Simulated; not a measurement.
# ThBr4 (I4_1/amd): Pt_Th, q = 0, part 2 of 2

Aim: the structure, spin and electronic states of Pt_Th in ThBr4 (I4_1/amd) with charge 0. The model is a cell of 80 host atoms with 1 Th taken out and 1 Pt put in.

Plane-wave PAW DFT, PBEsol; relaxation and single points of a defect supercell.

So far: The structure; Geometry, PBEsol.

### 2. Geometry, PBEsol (continued)

Level of this step: plane-wave PAW DFT, PBEsol; relaxation of all atoms of a supercell; PAW set soft_1.

Step by step:

```
step  energy less that of the first step (eV)  largest force component (eV/Å)
   1                                   0.0000                          1.3497
   2                                  -1.3503                          1.0525
   3                                  -1.9708                          0.4870
   4                                  -2.1432                          0.5898
   5                                  -2.2592                          0.8168
   6                                  -2.3060                          0.2784
   7                                  -2.3192                          0.6213
   8                                  -2.3646                          0.0685
   9                                  -2.3066                          0.4280
  10                                  -2.3583                          0.1183
  11                                  -2.3734                          0.0340
  12                                  -2.3750                          0.0101
```

Relaxation steps 9, 10 were tried and not accepted.

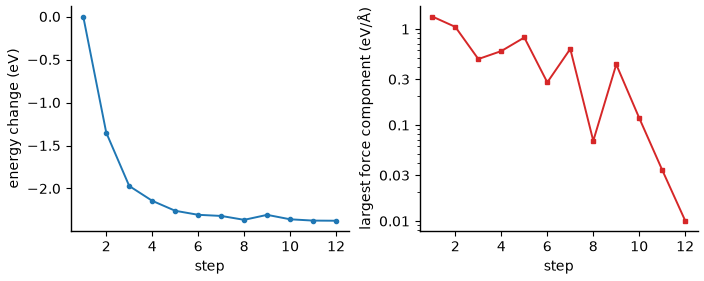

Energy and largest force along the relaxation.

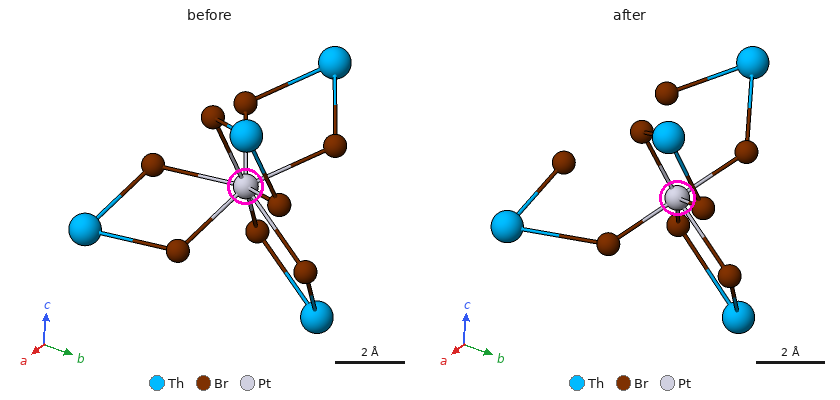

Before and after: the atoms that start within 5 Å of the centre. Pt72, which moves most, is ringed if it is among them.

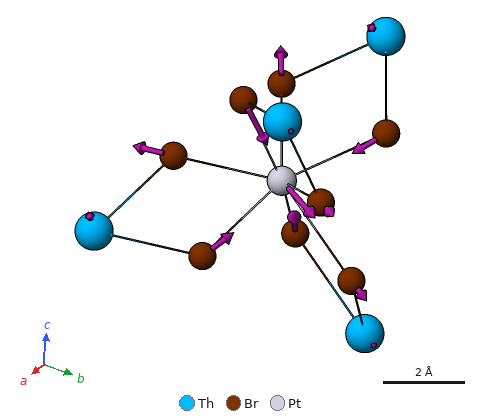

Displacements in the relaxation from the typed sites near the centre, exaggerated, the mean shift taken out; the longest in the cell stands for 0.57 Å.

The atoms that moved most (Å, from the sites as typed, ahead of the random displacement, the mean shift of all atoms taken out):

```
atom      dx      dy      dz  length
Pt72  -0.001   0.005   0.566   0.566
 Br9   0.001   0.497   0.195   0.534
Br53   0.000  -0.483   0.195   0.520
Br14   0.211   0.006  -0.338   0.399
Br10  -0.202  -0.006  -0.336   0.392
Br75  -0.320   0.004  -0.018   0.321
Br48   0.317   0.003  -0.020   0.317
Br19   0.239   0.044  -0.076   0.254
```

The largest force component ends at 0.0101 eV/Å, within the tolerance of 0.02 eV/Å. The energy fell by 2.38 eV, counted from the randomly displaced start.

Neighbours of Pt72 at the end:

```
atom  distance (Å)
Br75         2.482
Br48         2.484
 Br9         2.502
Br53         2.507
Br76         2.761
Br67         2.773
Br10         3.943
Br14         3.950
```

### 3. Single point

The energy is taken again at one point at (¼, ¼, ¼), on the same structure. This run also reports how far each state near the gap is spread, and the spin density at the nuclei.

The sampling is now one point at (¼, ¼, ¼).

File q0_M2.semi/input.yaml:

```yaml
crystal:
  checkpoint: "../q0_M2.relax_smeared.run"
  host: checkpoint
basis:
  ecutwfc: 420
  xc_grid: 2
hamiltonian:
  xc: pbesol
  pseudopotentials: { kind: paw, paw: { folder: soft_1 }, xc_functional: pbe }
kpoints:
  mp_grid: { grid: [1, 1, 1], shift: [0.25, 0.25, 0.25] }
magnetization:
  spin_polarized: true
  initial_magnetization: 2
  spin_locking: { lock_magnetization: hard }
scf:
  occupations: { method: fermi_dirac, width: 0.01 }
  max_iter: 60
output:
  forces: true
  charged_corrections:
    epsilon: [4.85, 4.85, 4.38]
    static_epsilon: [12.45, 12.45, 7.43]
    defect_position: [0.5, 0.5, 0.5]
  eigenvalues: true
  eigenstates: { localisation: true }
  populations: true
  efg: {}
  write_density: true
  write_potential: true
  volumetric_format: npy
checkpoint:
  read: "../q0_M2.relax_smeared.run"
  write: "../q0_M2.semi.run"
  compress: false
  write_wavefunctions: false
  write_every: 100000
```

The run is started by

```sh
> dft run input.yaml --threads 4 --pin off --max-ram 17899MiB --backend cpu --events-out ev --progress --plain --runs-dir out
```

Numbers of over 12 decimals in the logs are rounded to 6 here.

The program printed:

```text
[...]
crystal.checkpoint: the structure is that of <dir>, a `relax` run, at its step 12: its result, under pbesol at a charge of 0 e; 80 atoms read, 0 with a starting moment; crystal.structure_sha256 for this input is
Th: projections on atomic orbitals take those of the free atom [Xe 4f14 5d10] 5f0 6s2 6p6 6d2 7s2, of charge +0.00 (hamiltonian.pseudopotentials.projection_atoms); [...]
Pt, Th: output.efg is read without spin–orbit coupling, which moves field gradients at and beside such atoms by some per cent and up to a factor of two; PAW files take it under magnetization.noncollinear and magnetization.spin_orbit
[...]
Crystal: 80 atoms, lattice volume = 2517.505 Å³
Basis set: ecut = 420 eV, 49135 PW (Γ), exchange–correlation on 200×200×200 points (8 copies of the dense FFT grid, shifted against one another)
Bands: 404, of which v1, the nominal top of the filled ones, is band 323 counted from 1 (322 counted from 0)
Symmetry: 1 space group operations
[...]
k-points: 1
[...]
Stability of the state it starts from, as read at its close in the collinear treatment: not read negative (Ritz values of 1 − χ₀K, real part plus size of imaginary part, from 1.1 to 1.1, by its mixing steps under no symmetry); [...]
Starting moments: Σ|m| = 2 μB on 80 of 80 sites; this step starts from the density that it was given
[...]
iter 1 solved again at ethr=1.03e-5 eV; its pass at ethr=3.10e-3 eV (dr2=6.65e-2 eV) is discarded
[...]
SCF iter   9: F=-383573.687588 eV  HF=-383573.687588 eV  |F-HF|=9.31e-9  |Δ(HF+E_count)|=   1.27e-7  Δρ=3.76e-7 (↑3.32e-7 ↓3.76e-7)  dr2=2.70e-8  dr2_m=3.63e-10  M=2.000 μB ∫|m|=2.092 μB  ethr=1.55e-11  ⟨swp⟩=12.5  Hψ=5852  notcnv=0
SCF 1 converged in 9 iterations: F = -383573.687588 eV  dr2 = 2.70e-8
[...]
SCF converged after 9 iterations
[...]
Magnetization: 2.0000 μB (324.0000 up, 322.0000 down)
Absolute magnetization: 2.0768 μB (∫|ρ↑−ρ↓|, with the PAW one-centre terms)
[...]
Per-site moments (μB) at R_I (Å): [(0.000247628, 1.110428), (0.000631862, 1.172078), (0.00119308, 1.214666), [... 77 left out ...]
Free energy (F): -383573.687588 eV
[...]
Internal energy: -383573.686266 eV  (E = F + TS)
E sigma→0 (E₀):  -383573.686927 eV
Entropy (-TS):   -0.001321 eV (-0.017 meV/atom)
Fermi energy:    4.688649 (↑ 5.329844, ↓ 4.561837) eV
[...]
--- Forces (eV/Å), atoms counted from 1 ---
  atom   1  Th    -0.03327296    -0.00025621    -0.00783218
  atom   2  Th     0.01411883     0.00318317     0.00381658
  [... 6 atoms left out ...]
  atom   9  Br     0.00079452     0.03257775     0.10004912
  atom  10  Br     0.01848069    -0.00053028     0.00786019
  [... 3 atoms left out ...]
  atom  14  Br    -0.01974137    -0.00019139     0.00562390
  [... 33 atoms left out ...]
  atom  48  Br    -0.08957844    -0.00022751     0.01929472
  [... 4 atoms left out ...]
  atom  53  Br     0.00052071    -0.03055241     0.09677619
  [... 13 atoms left out ...]
  atom  67  Br     0.00194567     0.05762104    -0.02594672
  [... 4 atoms left out ...]
  atom  72  Pt    -0.00511361    -0.00233141    -0.19071179
  [... 2 atoms left out ...]
  atom  75  Br     0.09144300    -0.00091998     0.01718458
  atom  76  Br     0.00027353    -0.05631422    -0.02369702
  [... 4 atoms left out ...]
  max |Σ_I F_I| component: 4.37e-5 eV/Å
--- PAW observables at the nuclei: V_zz in 10²¹ V/m², potentials from the cell's mean, atoms counted from 1 ---
  atom   1  Th V_zz =   +31.342786   η = 0.6349   by run symmetry: allowed
            electrostatic potential = -20444.414868 V   contact ρ = 40617896.104573 e/Å³   contact ρ_s (e/Å³): all electrons -0.012413, valence -0.011953
  [... 14 lines on atoms farther from the defect left out ...]
  atom   9  Br V_zz =   +47.791567   η = 0.8782   by run symmetry: allowed
[...]
atom  10  Br V_zz =    +4.290357   η = 0.9392   by run symmetry: allowed
[...]
atom  14  Br V_zz =    +4.243730   η = 0.9129   by run symmetry: allowed
[...]
atom  48  Br V_zz =   +54.491978   η = 0.3026   by run symmetry: allowed
[...]
atom  53  Br V_zz =   +47.485786   η = 0.8689   by run symmetry: allowed
[...]
atom  67  Br V_zz =   +36.426479   η = 0.4710   by run symmetry: allowed
[...]
atom  72  Pt V_zz =    -9.868542   η = 0.0989   by run symmetry: allowed
[...]
atom  75  Br V_zz =   +54.516289   η = 0.3109   by run symmetry: allowed
[...]
atom  76  Br V_zz =   +36.728349   η = 0.4647   by run symmetry: allowed
[...]
--- Band table (eV) ---
[...]
--- Löwdin populations: 80 sites ---
  site symbol       q [e]    m [muB]
     0     Th     11.5042     0.0002
     1     Th     11.4893     0.0012
  [... 6 atoms left out ...]
     8     Br      7.0753     0.2642
     9     Br      7.1297     0.0044
  [... 3 atoms left out ...]
    13     Br      7.1290     0.0053
  [... 33 atoms left out ...]
    47     Br      7.1786     0.0150
  [... 4 atoms left out ...]
    52     Br      7.0765     0.2652
  [... 13 atoms left out ...]
    66     Br      7.0572     0.3000
  [... 4 atoms left out ...]
    71     Pt     17.3216     0.5983
  [... 2 atoms left out ...]
    74     Br      7.1792     0.0176
    75     Br      7.0581     0.2962
  [... 4 atoms left out ...]
  spilling = 0.003277 (of n_electrons = 646.000000)
```

Elapsed: 3.6 min, on 4 threads of Arm Neoverse V2, shared host; peak memory 9 GiB.

Reading the cycles: dr2 is the Hartree energy of the density residual (eV), the measure of convergence; HF is the Harris–Foulkes estimate of the energy, which meets the free energy F at convergence.

Under PBEsol at one point at (¼, ¼, ¼) the largest force component on this structure is 0.19 eV/Å, so it isn't at rest in these settings.

From eigenstates.tsv, first k-point; energies on the run's zero. The participation number counts the atoms that a state is spread over, of 80; bands count from 0.

```
spin  band  energy (eV)  occupation  participation  largest share on  share
down   316        4.197        1.00           43.0              Br75   0.05
down   317        4.198        1.00           42.1              Br46   0.05
down   318        4.243        1.00           40.9              Br10   0.05
down   319        4.310        1.00            5.9              Br75   0.26
down   320        4.389        1.00           10.9              Br14   0.20
down   321        4.518        0.99            7.9              Br10   0.17
down   322        4.606        0.01            7.5              Pt72   0.24
down   323        5.261        0.00            4.9              Pt72   0.36
down   324        6.096        0.00            5.3              Pt72   0.36
down   325        7.433        0.00            4.4              Th22   0.45
down   326        7.450        0.00            3.2              Th22   0.53
  up   318        4.228        1.00            9.3              Br48   0.20
  up   319        4.231        1.00           42.9              Br10   0.06
  up   320        4.307        1.00           29.3              Pt72   0.09
  up   321        4.388        1.00           12.3              Br14   0.18
  up   322        4.488        1.00            7.8              Br10   0.19
  up   323        4.772        1.00            5.7              Pt72   0.32
  up   324        5.888        0.00            5.4              Pt72   0.35
  up   325        7.432        0.00            4.5              Th22   0.45
  up   326        7.448        0.00            3.3              Th22   0.53
  up   327        7.453        0.00            6.6              Th22   0.36
  up   328        7.457        0.00            5.6              Th22   0.39
```

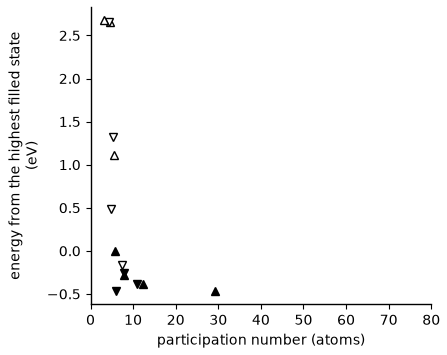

States next to the filling edge at the first k-point: energy against spread. Filled marks are occupied, open marks empty; triangles up and down are the spins.

Under PBEsol at one point at (¼, ¼, ¼), the highest filled state is spin up, spread over 6 of 80 atoms, and the lowest empty one, 0.17 eV below it, is spin down, spread over 7 of 80 atoms.

Löwdin populations of the atoms near the centre, and their excess over far atoms of the same element, which can also hold differences between inequivalent host sites (the log counts sites from 0):

```
atom  distance from the centre (Å)  electrons  excess
Pt72                          0.57     17.322       -
 Br9                          2.33      7.075  -0.019
Br53                          2.36      7.077  -0.018
Br48                          2.55      7.179   0.084
Br75                          2.55      7.179   0.085
Br76                          3.24      7.058  -0.037
Br67                          3.24      7.057  -0.037
Br10                          3.44      7.130   0.035
```

The largest moments in the atoms' spheres: Pt72 0.57, Br67 0.23, Br76 0.23, Br53 0.17, Br9 0.17, Br65 0.01 μB.

Isotropic hyperfine couplings from the contact spin densities (Fermi contact term with core polarisation, no dipolar part), the largest:

```
atom  isotope  distance from the centre (Å)  contact spin density (e/Å³)  A (MHz)
Pt72    195Pt                          0.57                        -2.19   -157.9
Br76     79Br                          3.24                        0.926     77.1
Br67     79Br                          3.24                        0.922     76.7
Br53     79Br                          2.36                        0.724     60.3
 Br9     79Br                          2.33                        0.697     58.1
Br70     79Br                          5.65                       0.0702      5.8
Br74     79Br                          5.65                       0.0683      5.7
Br48     79Br                          2.55                       0.0471      3.9
Br75     79Br                          2.55                       0.0467      3.9
Br59     79Br                          6.03                       0.0441      3.7
```

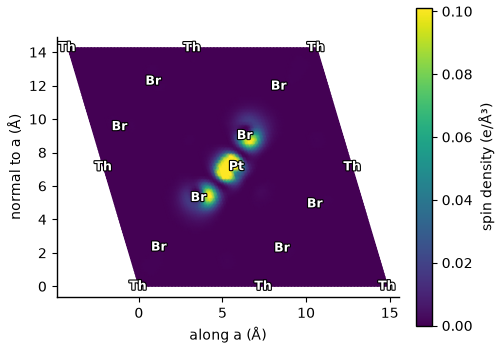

Spin density in the ac plane at fractional y = 0.500, through the centre, with atoms of Br and Th and Pt within 0.45 Å of it.

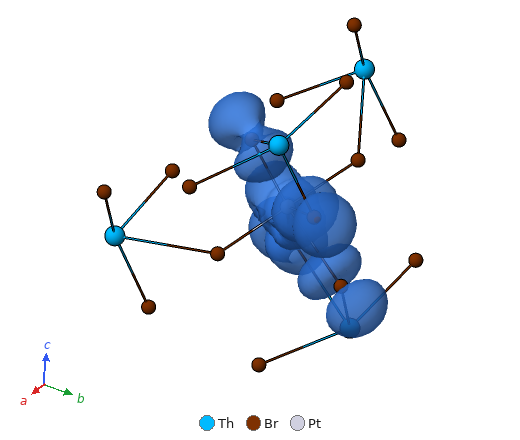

Surface of spin density = 0.014 e/Å³, which holds about 70 % of the integral of its size. Atoms within 5.5 Å of the centre are drawn.

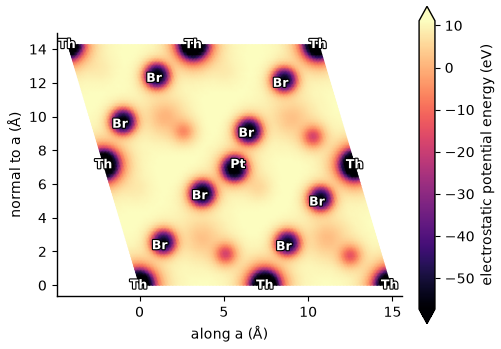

Electrostatic potential energy in the ac plane at fractional y = 0.500, through the centre, with atoms of Br and Th and Pt within 0.45 Å of it. With pseudopotentials it is smooth inside the atoms' cores, unlike the true potential.

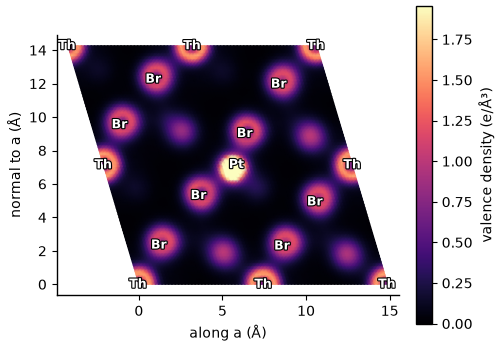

Valence density in the ac plane at fractional y = 0.500, through the centre, with atoms of Br and Th and Pt within 0.45 Å of it. It is the smooth field of the valence electrons, not physical close to the nuclei.

From the caveats of place-levels on the PBEsol run of this state at one point at (¼, ¼, ¼), each cut to its opening words:

- charge 0 (2 μB): its alignment with the host at atomic sites is doubtful: the mean over the far sites moves by +0.0558 eV from their farther parts to their nearer, more than [...]
- charge 0 (2 μB): its displacements don't fall off away from the defect: farther atoms stand 0.026 Å off the host's places
- charge 0 (2 μB): its moments are held at its close (magnetization.spin_locking), by a field of 0.105 eV a Bohr magneton, and its energy and levels are of the state that this [...]

### 4. Summary of results

* charge: 0
* total moment: 2.00 μB, locked in the input
* energy over the lowest state of this charge, uncorrected: 0.82 eV
* energy gained in the first finished relaxation of this state as set up: 2.38 eV, from the randomly displaced start
* largest displacement from the ideal sites: 0.57 Å
* neighbours of Pt72: Br 2.48, Br 2.48, Br 2.50, Br 2.51, Br 2.76, Br 2.77 Å
* move of Pt72 off its site: 0.57 Å
* highest filled state at the first k-point: spin up, spread over 6 of 80 atoms
* lowest empty state at the first k-point: 0.17 eV below it, spin down, spread over 7 of 80 atoms
* largest moment in an atom's sphere: 0.57 μB on Pt72, 0.6 Å from the centre

In words: At charge 0 the cell relaxes by 2.38 eV from its start (a figure that depends in part on that start) in its first finished relaxation; after the last one (PBEsol) atoms stand up to 0.57 Å from the ideal sites; at the first k-point the highest filled state is spread over 6 of 80 atoms and the lowest empty one lies 0.17 eV below it. place-levels (PBEsol) holds charge 0 at 0 μB (lowest) and 2 μB (0.82 eV over the lowest), and puts (0/−1) at 0.98 eV above the valence top, with a gap of 2.91 eV. Another run of this charge, with another spin or start, lies 0.82 eV lower under PBEsol at one point at (¼, ¼, ¼), so this is not the ground state. The energy fell by 2.375 eV from the randomly displaced start; against the sites as typed, Pt72 ends farthest off, by 0.57 Å, once the mean shift is taken out. Fixed occupations did not converge here, and a width of 0.01 eV did. What this leaves open: one k-point off the zone centre stands for the whole zone; PBEsol makes the gap too small and tends to spread out bound carriers; spin–orbit coupling, which can matter with heavy atoms, is left out; force components of up to 0.19 eV/Å remain in a run at the final settings.

[Logs are printed without paths, hosts, clocks, repeated set-up lines and the standing remarks that a program may print on its own settings, such as how far it seeks lower states.]

[Hosts, paths, dates, database ids (printed as entryN), source tags and the programs' standing remarks are cut or masked in the printed files.]

[A defect's name tells the site on which it was built; relaxed atoms can leave that site.]

[For some hosts the program warned that the k-mesh of the response run may be too coarse for force constants and the static dielectric constant; such warnings are not shown here.]
